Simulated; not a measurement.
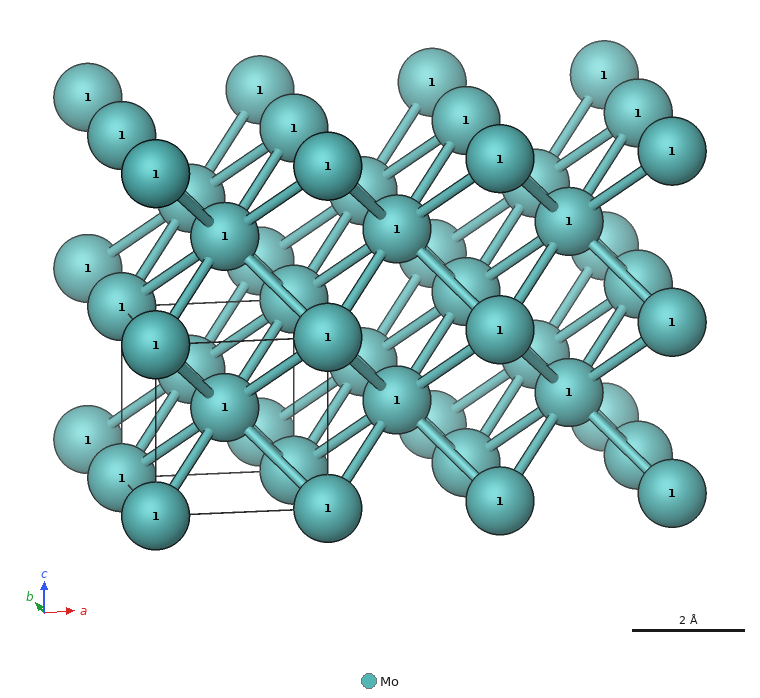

**Figure 1.** The structure as given in the input (ball-and-stick view of the cell 2 times as large as that of the calculation, set on its symmetry axes, repeated 3 × 2 × 2, seen slightly off an axis; atoms are numbered from 1 in the order of the input). An atom can appear more than once, as a periodic image. Near neighbours in the periodic cell (some may lie outside the picture): Mo has 8 Mo at 2.72 Å.

# Mo: single-point calculation

Mo (Im-3m, 1 atom in the cell), computed with DFT PBE, scalar-relativistic, plane waves, PAW, PAW set soft_1, no spin polarisation.

The structure derives from an entry of the Crystallography Open Database. Figures and captions count atoms from 1; the log counts them from 0 in places.

### What the program printed
```
Engine: dft, aarch64-unknown-linux-gnu
Pseudopotentials: kind: paw
Pseudopotential: Mo, paw, valence charge 14, recommended cutoff 420 eV (normal), [file]
Functional definition: PBE
  parameter kappa = 0.804
  parameter beta = 0.06672455060314922
  exchange = pbe_x(kappa = kappa, mu = beta*pi^2/3)
  correlation = pbe_c(beta = beta)
Crystal: 1 atoms, lattice volume = 15.509 Å³
Basis set: ecut = 420 eV, 321 PW (Γ), exchange–correlation on 40×40×40 points (8 copies of the dense FFT grid, shifted against one another)
Bands: 11, of which v1, the nominal top of the filled ones, is band 7 counted from 1 (6 counted from 0)
Symmetry: 48 space group operations
Space group: Im-3m (ITA 229), of the structure as read, at distance tolerance 2.5e-5 Å
k-points: 29 of 512
Non-local potential: Mo, projectors of the file, l = 0: 3, l = 1: 2, l = 2: 2, l = 3: 1
PAW form: soft (Blöchl's): semilocal exchange-correlation on the pseudo side does not see the compensation charge
PAW one-centre angular grid: Mo, 590 points (default); XC on 64 Gauss nodes
Initial density: superposition of atomic densities (chi_scale 0.1, normalization cell)
Initial wavefunctions: pseudopotential atomic-orbital guess
Functional: x = pbe(κ = 0.804, μ = 0.2195149727645171), c = pbe(β = 0.06672455060314922)
SCF iter   1: F=—  HF=-4956.656693 eV  |F-HF|=—  |Δ(HF+E_count)|=         —  Δρ=1.08e-1  dr2=1.78e0  ethr=3.10e-3  ⟨swp⟩=5.0  Hψ=1777  notcnv=0
preconditioner: auto → none  [insulator: Δε(μ)=0.393 eV  Ē_g=8.702 eV  σ=0.100 eV  W_gap=0.99  n_scr=0 (ndim 8)  ℏωp=23.1 eV  f_vac=0.000  D(μ)=0.02/eV (n_scr^D=0)  ε∞_Penn≈8.0]
SCF iter   2: F=—  HF=-4956.036793 eV  |F-HF|=—  |Δ(HF+E_count)|=   6.20e-1  Δρ=3.19e-2  dr2=5.40e-2  ethr=3.10e-3  ⟨swp⟩=2.1  Hψ=843  notcnv=0  defer=4
SCF iter   3: F=—  HF=-4956.031744 eV  |F-HF|=—  |Δ(HF+E_count)|=   5.05e-3  Δρ=1.35e-2  dr2=9.48e-3  ethr=3.86e-4  ⟨swp⟩=1.0  Hψ=339  notcnv=0  defer=4
SCF iter   4: F=—  HF=-4956.031170 eV  |F-HF|=—  |Δ(HF+E_count)|=   5.74e-4  Δρ=4.84e-4  dr2=8.95e-6  ethr=6.77e-5  ⟨swp⟩=1.0  Hψ=315  notcnv=0  defer=4
SCF iter   5: F=—  HF=-4956.031211 eV  |F-HF|=—  |Δ(HF+E_count)|=   4.08e-5  Δρ=1.22e-4  dr2=4.93e-7  ethr=6.39e-8  ⟨swp⟩=2.1  Hψ=516  notcnv=0  defer=4
SCF iter   6: F=-4956.031211 eV  HF=-4956.031211 eV  |F-HF|=3.34e-8  |Δ(HF+E_count)|=   1.03e-7  Δρ=3.56e-5  dr2=5.67e-8  ethr=7.14e-10  ⟨swp⟩=5.5  Hψ=1593  notcnv=0
SCF 1 converged in 6 iterations: F = -4956.031211 eV  dr2 = 5.67e-8
  greatest PAW one-centre occupation: 0.999 electrons in one spin orbital (limit 2), on the Mo atom at site 0 (counted from 0), in its partial waves of l = 0
SCF converged after 6 iterations
Free energy (F): -4956.031211 eV
Harris-Foulkes:  -4956.031211 eV  (|F-HF|=3.34e-8)
Internal energy: -4956.026751 eV  (E = F + TS)
E sigma→0 (E₀):  -4956.028981 eV
Entropy (-TS):   -0.004460 eV (-4.460 meV/atom)
Fermi energy:    21.149986 eV
--- Per-component energies (eV) ---
  E_band       = -52.689620
  E_kinetic    = 422.754913
  E_local      = -764.336477  (includes V_loc(G=0)·N_el)
  E_nonlocal   = 148.000053
  E_hartree    = 260.381369
  E_xc         = -176.530410
  E_vxc        = -220.115381  (∫ρ·V_xc dr)
  E_paw        = -3211.808718  (= ΣΔE_a)
  E_vpaw       = -159.751931  (= ΣTr[D̂ρ^β])
  E_aug_tail   = 0.000046  (compensation charges beyond the density's cutoff)
  E_ewald      = -1634.487526
  E_smearing   = -0.004460  (= −TS)
  E_closure    = 0.000000  (closes the sum)
  Σ components = -4956.031211   (vs F -4956.031211, Δ=0.00e0)
--- Forces (eV/Å), atoms counted from 1 ---
  atom   1  Mo    -0.00000000     0.00000000    -0.00000000
  max |Σ_I F_I| component: 7.81e-32 eV/Å
--- Stress (GPa, compression-positive) ---
        5.394002       0.000000      -0.000000
       -0.000000       5.394002       0.000000
       -0.000000       0.000000       5.394002
  P = ⅓ Tr σ = 5.3940 GPa (53.940 kbar)
--- Band table (eV; the first three rows and the last of 29) ---
  k-point 0: bands = ["-40.0215", "-13.2588", "-13.2588", "-13.2588", "14.0175", "19.8883", "19.8883", "19.8883", "22.9411", "22.9411", "35.9786"]
  k-point 1: bands = ["-39.9823", "-13.4823", "-13.3279", "-13.2605", "14.6818", "19.5210", "19.7980", "20.5360", "22.5020", "22.9599", "36.3973"]
  k-point 2: bands = ["-39.8866", "-14.0015", "-13.4913", "-13.2647", "15.9904", "18.7449", "19.6969", "22.3322", "22.4079", "23.1046", "36.0089"]
  k-point 28: bands = ["-39.5572", "-14.2461", "-14.2461", "-14.2461", "15.7737", "15.7737", "25.2873", "25.2873", "25.2873", "30.3904", "30.3904"]
```

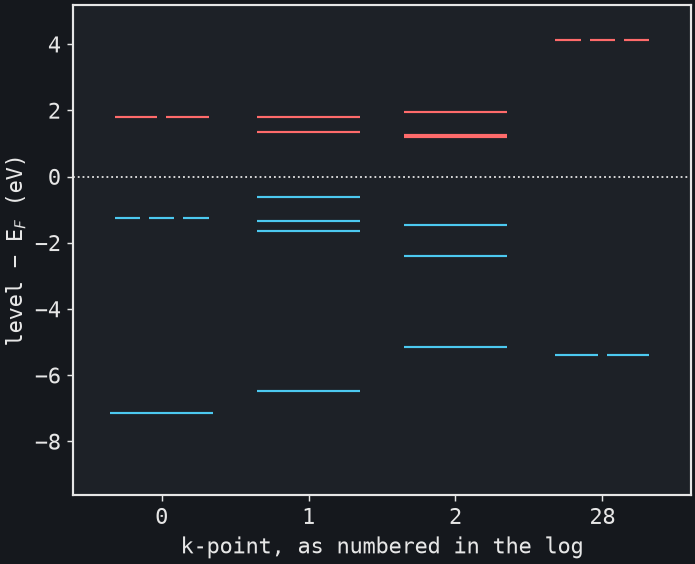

**Figure 2.** Kohn–Sham levels near the Fermi level (dotted) at the few k-points that the log prints; levels within 0.02 eV of each other stand side by side. The system is metallic on the full mesh.

The run was set up as follows.

### Input file
```yaml
crystal:
  lattice:
    - [-1.571, 1.571, 1.571]
    - [1.571, -1.571, 1.571]
    - [1.571, 1.571, -1.571]
  atoms:
    - { symbol: Mo, position: [0.0, 0.0, 0.0] }
basis:
  ecutwfc: 420
kpoints:
  mp_grid: { grid: [8, 8, 8] }
hamiltonian:
  xc: pbe
  pseudopotentials: { kind: paw, paw: { folder: soft_1 } }
scf:
  occupations: { method: gaussian, width: 0.1 }
output:
  forces: true
  stress: true
  eigenvalues: true
```

Launch command:
```bash
dft run input.yaml --threads 2 --pin off --max-ram 4096MiB --backend cpu --events-out ev --progress --plain --runs-dir out
```

### Key numbers

```tsv
quantity	value
outcome	converged
space group (tolerance 0.01 Å)	Im-3m (229)
electrons treated	14
free energy	−4956.0312 eV
Fermi energy	21.150 eV
gap on the k-point mesh	none (metallic)
pressure	5.39 GPa
largest force (length of the vector)	under 0.001 eV/Å
hardware	2 threads of Arm Neoverse N1, 98 GiB of memory available, shared host
wall time	0.66 s (CPU time 0.91 s)
peak memory	0.24 GiB
```

### Notes

The cell is under a pressure of 5.4 GPa at this level, so it is not at its equilibrium volume.
